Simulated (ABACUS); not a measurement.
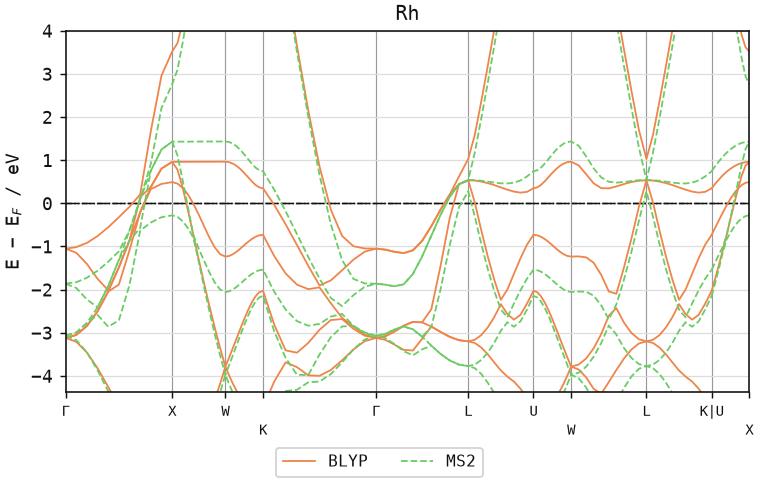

Band structures of fcc Rh, space group Fm-3m (No. 225), 1 atom in the primitive cell (cubic a = 3.796 Å), by two methods on the same cell. Each is counted from its own Fermi level.

Question: What changes from one method to the other?

Answer: Both give a metal. Levels within 1 eV of the Fermi level differ by 0.42 eV on average and by 0.81 eV at most (between W and K).

Settings. BLYP: SSSP 1.3 efficiency PBE, no spin polarisation, no spin-orbit coupling, 748 eV cutoff, Fermi-Dirac smearing of 0.05 eV (ABACUS). MS2: SG15 ONCV 1.2 PBE, no spin polarisation, no spin-orbit coupling, 1401 eV cutoff, Fermi-Dirac smearing of 0.05 eV (ABACUS).

The density is read from an earlier self-consistent run, whose mesh may be coarse. The potentials were made for another functional.

Wall times: BLYP band structure, 2.2 s on 4 MPI ranks of Intel Xeon Platinum 8259CL (Skylake/Cascade Lake); MS2 band structure, 12 s on 4 MPI ranks of AMD EPYC 9R45 (Zen 5). This isn't a like-for-like benchmark. The hosts were shared with other jobs, which can slow a run.
